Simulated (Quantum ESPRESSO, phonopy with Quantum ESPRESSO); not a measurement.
# KBr (Pm-3m): linear response and finite displacements, part 2 of 4

Aim: phonons of KBr (Pm-3m) by perturbation theory and by displaced supercells.

Quantum ESPRESSO 7.5; DFT LDA, scalar-relativistic, plane waves, JTH PAW pseudopotentials.

So far. Step 2 (A first look): A gap of 3.5 eV opens on this mesh, so the crystal is taken as an insulator; the start stands at -2.6 GPa. Step 4 (Self-consistent run for the response): The cell stands at 0.01 GPa, close enough for phonons. The relaxed cell has a = 3.833 Å (conventional setting).

**5. Phonons on a q mesh**

Linear response treats each wavevector in the unit cell, with no supercell; the 2×2×2 mesh fixes the range of the force constants to be had.

File ph.in:

```
phonons
&inputph
   prefix = 'x'
   outdir = './tmp'
   fildyn = 'x.dyn'
   tr2_ph = 1.0d-18
   epsil = .true.
   ldisp = .true.
   nq1 = 2
   nq2 = 2
   nq3 = 2
/
```

The run is started by

```bash
OMP_NUM_THREADS=1 mpirun -n 4 ph.x -nk 4 -in ph.in > ph.out
```

Numbers of over 12 decimals in the logs are rounded to 6 here.

What it wrote:

```text
[banners, grids, parts of the stress and lines that vanish by symmetry left out]
[banner, memory and clock lines left out]
Program PHONON v.7.5

     ./tmp/x.save/

     file K.upf: wavefunction(s)  3S 4S 3P 4P 0D renormalized
     file Br.upf: wavefunction(s)  4S 0S 4P 0P renormalized

     IMPORTANT: XC functional enforced from input :
     Exchange-correlation= PW
                           (   1   4   0   0   0   0   0)
     Any further DFT definition will be discarded
     Please, verify this is what you really want

     G-vector sticks info

     Check: negative core charge=   -0.000017

     negative rho (up, down):  4.301E-05 0.000E+00
     Reading collected, re-writing distributed wavefunctions in ./tmp/

     Dynamical matrices for ( 2, 2, 2)  uniform grid of q-points
     (   4 q-points):
       N         xq(1)         xq(2)         xq(3)
       1   0.000000000   0.000000000   0.000000000
       2   0.000000000   0.000000000  -0.500000000
[...]
Number and degeneracy of irreps per q-point
       N         xq(1)         xq(2)         xq(3)   N irreps
       1   0.000000000   0.000000000   0.000000000       2
        3   3
       2   0.000000000   0.000000000  -0.500000000       4
[...]
3   0.000000000  -0.500000000  -0.500000000       4
[...]
4  -0.500000000  -0.500000000  -0.500000000       2
        3   3

     Calculation of q =    0.0000000   0.0000000   0.0000000

     phonons

     bravais-lattice index     =            0
     lattice parameter (alat)  =       7.2427  a.u.
     unit-cell volume          =     379.9353 (a.u.)^3
     number of atoms/cell      =            2
     number of atomic types    =            2
     kinetic-energy cut-off    =      40.0000  Ry
     charge density cut-off    =     200.0000  Ry
     convergence threshold     =      1.0E-18
     beta                      =       0.7000
     number of iterations used =            4
     Exchange-correlation= PW
                           (   1   4   0   0   0   0   0)

     celldm(1)=    7.24275  celldm(2)=    0.00000  celldm(3)=    0.00000
     celldm(4)=    0.00000  celldm(5)=    0.00000  celldm(6)=    0.00000

     crystal axes: (cart. coord. in units of alat)
               a(1) = (  1.0000  0.0000  0.0000 )
               a(2) = (  0.0000  1.0000  0.0000 )
               a(3) = (  0.0000  0.0000  1.0000 )

     reciprocal axes: (cart. coord. in units 2 pi/alat)
               b(1) = (  1.0000  0.0000  0.0000 )
               b(2) = (  0.0000  1.0000  0.0000 )
               b(3) = (  0.0000  0.0000  1.0000 )

     Atoms inside the unit cell:

     Cartesian axes

     site n.  atom      mass           positions (alat units)
        1  K      39.0983   tau(    1) = (    0.00000    0.00000    0.00000  )
        2  Br     79.9040   tau(    2) = (    0.50000    0.50000    0.50000  )

     Computing dynamical matrix for
                    q = (   0.0000000   0.0000000   0.0000000 )

     49 Sym.Ops. (with q -> -q+G )

     G cutoff =  265.7521  (  18037 G-vectors)     FFT grid: ( 36, 36, 36)
     G cutoff =  212.6017  (  13037 G-vectors)  smooth grid: ( 30, 30, 30)
     number of k points=    20

     PseudoPot. # 1 for K  read from file:
     ./pseudo/K.upf
     Pseudo is Projector augmented-wave + core cor, Zval =  9.0
     Shape of augmentation charge: SINC**2

     PseudoPot. # 2 for Br read from file:
     ./pseudo/Br.upf
     Pseudo is Projector augmented-wave + core cor, Zval =  7.0
     Shape of augmentation charge: BESSEL

     Mode symmetry, O_h (m-3m)  point group:

     Electric field:
     Dielectric constant
     Born effective charges in two ways

     Atomic displacements:
     There are    2 irreducible representations

     Representation     1      3 modes -  To be done

     Representation     2      3 modes -  To be done

     Alpha used in Ewald sum =   2.0000

     negative rho (up, down):  4.301E-05 0.000E+00

     Electric Fields Calculation

      thresh= 1.000E-02 alpha_mix =  0.700 |ddv_scf|^2 =  2.477E-07

      [... iterations left out ...]
      thresh= 5.037E-10 alpha_mix =  0.700 |ddv_scf|^2 =  3.014E-19

     End of electric fields calculation

          Dielectric constant in cartesian axis

          (       3.147080658       0.000000000       0.000000000 )
          (       0.000000000       3.147080658       0.000000000 )
          (       0.000000000       0.000000000       3.147080658 )

          Effective charges (d Force / dE) in cartesian axis without acoustic sum rule applied (asr)

           atom    1  K     Mean Z*:        1.19606
      Ex  (        1.19606        0.00000        0.00000 )
      Ey  (        0.00000        1.19606        0.00000 )
      Ez  (        0.00000        0.00000        1.19606 )
           atom    2  Br    Mean Z*:       -1.20316
      Ex  (       -1.20316        0.00000        0.00000 )
      Ey  (        0.00000       -1.20316        0.00000 )
      Ez  (        0.00000        0.00000       -1.20316 )

          Effective charges Sum: Mean:       -0.00710
             -0.00710        0.00000        0.00000
              0.00000       -0.00710        0.00000
              0.00000        0.00000       -0.00710

          Effective charges (d Force / dE) in cartesian axis with asr applied:
           atom    1  K     Mean Z*:        1.19961
      E*x (        1.19961        0.00000        0.00000 )
      E*y (        0.00000        1.19961        0.00000 )
      E*z (        0.00000        0.00000        1.19961 )
           atom    2  Br    Mean Z*:       -1.19961
      E*x (       -1.19961        0.00000        0.00000 )
      E*y (        0.00000       -1.19961        0.00000 )
      E*z (        0.00000        0.00000       -1.19961 )

     Representation #   1 modes #   1   2   3

     Self-consistent Calculation

[...]
[... iterations left out ...]
[...]
End of self-consistent calculation

     Convergence has been achieved

     Representation #   2 modes #   4   5   6

     Self-consistent Calculation

[...]
End of self-consistent calculation

     Convergence has been achieved

     Number of q in the star =    1
     List of q in the star:
[...]
Dielectric constant in cartesian axis

          (       3.147080658       0.000000000       0.000000000 )
          (       0.000000000       3.147080658       0.000000000 )
          (       0.000000000       0.000000000       3.147080658 )

          Effective charges (d Force / dE) in cartesian axis without acoustic sum rule applied (asr)

           atom    1  K     Mean Z*:        1.19606
      Ex  (        1.19606        0.00000        0.00000 )
      Ey  (        0.00000        1.19606        0.00000 )
      Ez  (        0.00000        0.00000        1.19606 )
           atom    2  Br    Mean Z*:       -1.20316
      Ex  (       -1.20316        0.00000        0.00000 )
      Ey  (        0.00000       -1.20316        0.00000 )
      Ez  (        0.00000        0.00000       -1.20316 )

          Effective charges Sum: Mean:       -0.00710
             -0.00710        0.00000        0.00000
              0.00000       -0.00710        0.00000
              0.00000        0.00000       -0.00710

          Effective charges (d Force / dE) in cartesian axis with asr applied:
           atom    1  K     Mean Z*:        1.19961
      E*x (        1.19961        0.00000        0.00000 )
      E*y (        0.00000        1.19961        0.00000 )
      E*z (        0.00000        0.00000        1.19961 )
           atom    2  Br    Mean Z*:       -1.19961
      E*x (       -1.19961        0.00000        0.00000 )
      E*y (        0.00000       -1.19961        0.00000 )
      E*z (        0.00000        0.00000       -1.19961 )

          Effective charges (d P / du) in cartesian axis

           atom      1K
      Px  (        1.19606        0.00000        0.00000 )
      Py  (        0.00000        1.19606        0.00000 )
      Pz  (        0.00000        0.00000        1.19606 )
           atom      2Br
      Px  (       -1.20316        0.00000        0.00000 )
      Py  (        0.00000       -1.20316        0.00000 )
      Pz  (        0.00000        0.00000       -1.20316 )

     Diagonalizing the dynamical matrix

     q = (    0.000000000   0.000000000   0.000000000 )

 **************************************************************************
     freq (    1) =       0.044545 [THz] =       1.485856 [cm-1]
     freq (    2) =       0.044545 [THz] =       1.485856 [cm-1]
     freq (    3) =       0.044545 [THz] =       1.485856 [cm-1]
     freq (    4) =       3.185651 [THz] =     106.261896 [cm-1]
     freq (    5) =       3.185651 [THz] =     106.261896 [cm-1]
     freq (    6) =       3.185651 [THz] =     106.261896 [cm-1]
 **************************************************************************

     Mode symmetry, O_h (m-3m)  point group:

     freq (   1-   3) =          1.5  [cm-1]   --> T_1u G_15  G_4- I
     freq (   4-   6) =        106.3  [cm-1]   --> T_1u G_15  G_4- I

     Calculation of q =    0.0000000   0.0000000  -0.5000000
     [... set-up and bands at k+q left out ...]

     Mode symmetry, D_4h(4/mmm) point group:

     Atomic displacements:
     There are    4 irreducible representations

[...]
Message from routine init_vloc:
     Interpolation table for Vloc re-allocated

     Alpha used in Ewald sum =   2.0000

     negative rho (up, down):  4.301E-05 0.000E+00

     Representation #   1 mode #   1

[...]
Convergence has been achieved

     Representation #   2 modes #   2   3

[...]
Convergence has been achieved

     Representation #   3 mode #   4

[...]
Convergence has been achieved

     Representation #   4 modes #   5   6

[...]
Convergence has been achieved

     Number of q in the star =    3
     List of q in the star:
[...]
Diagonalizing the dynamical matrix

     q = (    0.000000000   0.000000000  -0.500000000 )

[...]
freq (    1) =       1.732553 [THz] =      57.791763 [cm-1]
     freq (    2) =       1.732553 [THz] =      57.791763 [cm-1]
     freq (    3) =       2.443003 [THz] =      81.489814 [cm-1]
     freq (    4) =       2.443003 [THz] =      81.489814 [cm-1]
     freq (    5) =       3.314497 [THz] =     110.559716 [cm-1]
     freq (    6) =       4.706465 [THz] =     156.990759 [cm-1]
[...]
Mode symmetry, D_4h(4/mmm) point group:

     freq (   1-   2) =         57.8  [cm-1]   --> E_g  X_5  M_5
     freq (   3-   4) =         81.5  [cm-1]   --> E_u  X_5' M_5'
     freq (   5-   5) =        110.6  [cm-1]   --> A_1g X_1  M_1
     freq (   6-   6) =        157.0  [cm-1]   --> A_2u X_4' M_4'

     Calculation of q =    0.0000000  -0.5000000  -0.5000000
     [... set-up and bands at k+q left out ...]

     Mode symmetry, D_4h(4/mmm) point group:

     Atomic displacements:
     There are    4 irreducible representations

[...]
Alpha used in Ewald sum =   2.0000

     negative rho (up, down):  4.301E-05 0.000E+00

     Representation #   1 mode #   1

[...]
Convergence has been achieved

     Representation #   2 mode #   2

[...]
Convergence has been achieved

     Representation #   3 modes #   3   4

[...]
Convergence has been achieved

     Representation #   4 modes #   5   6

[...]
Convergence has been achieved

     Number of q in the star =    3
     List of q in the star:
[...]
3  -0.500000000   0.000000000  -0.500000000

     Diagonalizing the dynamical matrix

     q = (    0.000000000  -0.500000000  -0.500000000 )

[...]
freq (    1) =       1.479333 [THz] =      49.345226 [cm-1]
     freq (    2) =       2.285174 [THz] =      76.225185 [cm-1]
     freq (    3) =       2.564151 [THz] =      85.530884 [cm-1]
     freq (    4) =       2.564151 [THz] =      85.530884 [cm-1]
     freq (    5) =       3.905883 [THz] =     130.286224 [cm-1]
     freq (    6) =       3.905883 [THz] =     130.286224 [cm-1]
[...]
Mode symmetry, D_4h(4/mmm) point group:

     freq (   1-   1) =         49.3  [cm-1]   --> B_1u X_2' M_2'
     freq (   2-   2) =         76.2  [cm-1]   --> A_2u X_4' M_4'
     freq (   3-   4) =         85.5  [cm-1]   --> E_u  X_5' M_5'
     freq (   5-   6) =        130.3  [cm-1]   --> E_u  X_5' M_5'

     Calculation of q =   -0.5000000  -0.5000000  -0.5000000
     [... set-up and bands at k+q left out ...]

     Mode symmetry, O_h (m-3m)  point group:

     Atomic displacements:
     There are    2 irreducible representations

     Representation     1      3 modes -  To be done

     Representation     2      3 modes -  To be done

     Alpha used in Ewald sum =   2.0000

     negative rho (up, down):  4.301E-05 0.000E+00

     Representation #   1 modes #   1   2   3

     Self-consistent Calculation

[...]
[... iterations left out ...]
[...]
End of self-consistent calculation

     Convergence has been achieved

     Representation #   2 modes #   4   5   6

     Self-consistent Calculation

      thresh= 1.000E-02 alpha_mix =  0.700 |ddv_scf|^2 =  2.082E-06

      [... iterations left out ...]
      thresh= 2.603E-10 alpha_mix =  0.700 |ddv_scf|^2 =  7.783E-21

     End of self-consistent calculation

     Convergence has been achieved

     Number of q in the star =    1
     List of q in the star:
          1  -0.500000000  -0.500000000  -0.500000000

     Diagonalizing the dynamical matrix

     q = (   -0.500000000  -0.500000000  -0.500000000 )

 **************************************************************************
     freq (    1) =       2.892522 [THz] =      96.484152 [cm-1]
     freq (    2) =       2.892522 [THz] =      96.484152 [cm-1]
     freq (    3) =       2.892522 [THz] =      96.484152 [cm-1]
     freq (    4) =       3.527657 [THz] =     117.669984 [cm-1]
     freq (    5) =       3.527657 [THz] =     117.669984 [cm-1]
     freq (    6) =       3.527657 [THz] =     117.669984 [cm-1]
 **************************************************************************

     Mode symmetry, O_h (m-3m)  point group:

     freq (   1-   3) =         96.5  [cm-1]   --> T_2g G_25' G_5+
     freq (   4-   6) =        117.7  [cm-1]   --> T_1u G_15  G_4-
```

Wall time 51 s (4 MPI ranks of AMD EPYC 9R45, shared host); 3.4 min of CPU time.

Read from the output:

| Property | Result |
| --- | --- |
| miss of the charge sum rule | 0.007100 e |
| largest acoustic frequency at the zone centre before the sum rule | 1.49 cm⁻¹ |
| highest optical zone-centre mode (no LO-TO term) | 106.3 cm⁻¹ |
| lowest optical zone-centre mode | 106.3 cm⁻¹ |
| mean high-frequency dielectric constant | 3.147 |
| largest Born charge in size (third of the trace) | 1.203 e |
| lowest mode on the q mesh (acoustic ones at the zone centre apart) | 49.35 cm⁻¹ |

Frequencies (cm⁻¹) at each irreducible wavevector; negative means imaginary. Frequencies by wavevector:

```
 q (fractions)  star  mode 1  mode 2  mode 3  mode 4  mode 5  mode 6
         0 0 0     1    1.49    1.49    1.49   106.3   106.3   106.3
      0 0 -0.5     3   57.79   57.79   81.49   81.49   110.6     157
   0 -0.5 -0.5     3   49.35   76.23   85.53   85.53   130.3   130.3
-0.5 -0.5 -0.5     1   96.48   96.48   96.48   117.7   117.7   117.7
```

Born charge (rows field, columns displacement), before the sum rule (e), principal values of the symmetric part by kind of site:

```
atom  atoms with these values    low  middle   high   mean
  K1                        1   1.20    1.20   1.20   1.20
 Br2                        1  -1.20   -1.20  -1.20  -1.20
```

In full for Br2:

```
-1.20  0.00  0.00
 0.00 -1.20  0.00
 0.00  0.00 -1.20
```

High-frequency dielectric tensor:

```
3.15 0.00 0.00
0.00 3.15 0.00
0.00 0.00 3.15
```

The acoustic modes at Γ come out as far as 1.5 cm⁻¹ from zero, where they should vanish, a small numerical error; the Born charges miss their sum rule by 0.0071 e, which is good.

**6. Fourier transform to real space**

The dynamical matrices of the mesh are Fourier-transformed to force constants in real space, after the long-range dipole part is taken out.

File q2r.in:

```
&input
   fildyn = 'x.dyn'
   zasr = 'crystal'
   flfrc = 'x.fc'
/
```

The run is started by

```bash
q2r.x < q2r.in > q2r.out
```

What it wrote:

```text
[banners, grids, parts of the stress and lines that vanish by symmetry left out]
[banner, memory and clock lines left out]
Program Q2R v.7.5

  reading grid info from file x.dyn0

  reading force constants from file x.dyn1
 macroscopic fields = T
   3.14708   0.00000   0.00000
   0.00000   3.14708   0.00000
[...]
na=            1
[...]
na=            2
[...]
0.00000  -1.20316   0.00000
   0.00000   0.00000  -1.20316
  Norm of the difference between old and new effective charges:    0.00870145
  alpha Ewald:    1.328760
  nqs=            1
 q=   0.00000000  0.00000000  0.00000000
  reading force constants from file x.dyn2
  alpha Ewald:    1.328760
  nqs=            3
 q=   0.00000000  0.00000000 -0.50000000
[...]
reading force constants from file x.dyn3
  alpha Ewald:    1.328760
  nqs=            3
[...]
q=  -0.50000000  0.00000000 -0.50000000
  reading force constants from file x.dyn4
  alpha Ewald:    1.328760
  nqs=            1
 q=  -0.50000000 -0.50000000 -0.50000000

      q-space grid ok, #points =    8

      fft-check success (sum of imaginary terms < 10^-12)
```

Run time: 0.6 s. Hardware: 1 thread.

**7. Interpolated phonon bands**

From the force constants any wavevector is cheap; points of the mesh come back as solved, but for the sum rule and, in polar crystals, the LO-TO term at Γ; the rest is interpolation.

File matdyn.in:

```
&input
   asr = 'crystal'
   flfrc = 'x.fc'
   flfrq = 'x.freq'
   flvec = 'x.modes'
   q_in_band_form = .true.
   q_in_cryst_coord = .true.
/
8
  0.0000000   0.0000000   0.0000000  12  ! GAMMA
  0.0000000   0.5000000   0.0000000  12  ! X
  0.5000000   0.5000000   0.0000000  12  ! M
  0.0000000   0.0000000   0.0000000  12  ! GAMMA
  0.5000000   0.5000000   0.5000000  12  ! R
  0.0000000   0.5000000   0.0000000   1  ! X
  0.5000000   0.5000000   0.5000000  12  ! R
  0.5000000   0.5000000   0.0000000   1  ! M
```

The run is started by

```bash
matdyn.x -in matdyn.in > matdyn.out
```

What it wrote:

```text
[banner, memory and clock lines left out]
Program MATDYN v.7.5

 mass for atomic type   1 not given; uses mass from file x.fc
 mass for atomic type   2 not given; uses mass from file x.fc
 Norm of the difference between old and new effective charges:    4.254e-17

 Norm of the difference between old and new force-constants:   1.30176e-05
```

Elapsed: 0.62 s, on 1 thread.

Numbers from this step:

```
lowest frequency on the path : 0 cm⁻¹
```

Matdyn.x, sum rule crystal. The phonon branches at the labelled points (cm⁻¹):

```
    point  branch 1  branch 2  branch 3  branch 4  branch 5  branch 6
        Γ         0         0         0       106       106       163
        X        58        58        82        82       111       157
        M        49        76        86        86       130       130
        Γ         0         0         0       106       106       163
        R        96        96        96       118       118       118
        X        58        58        82        82       111       157
jump to R        96        96        96       118       118       118
        M        49        76        86        86       130       130
```

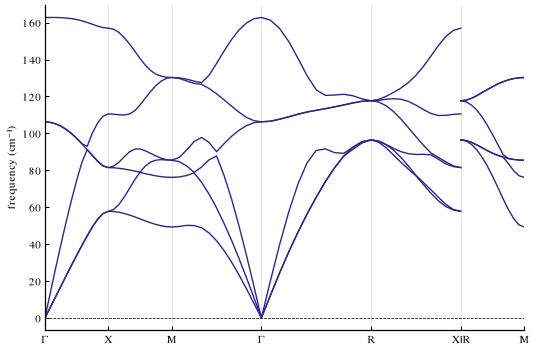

Phonon branches along the path.

All branches are real along the path.

[end of part 2 of 4]

[Host names and launcher messages were left out of these logs when they were recorded.]

[Logs are printed without paths, hosts, clocks, repeated set-up lines and the standing remarks that a program may print on its own settings, such as how far it seeks lower states.]

[Hosts, paths, dates, database ids (printed as entryN), source tags and the programs' standing remarks are cut or masked in the printed files.]
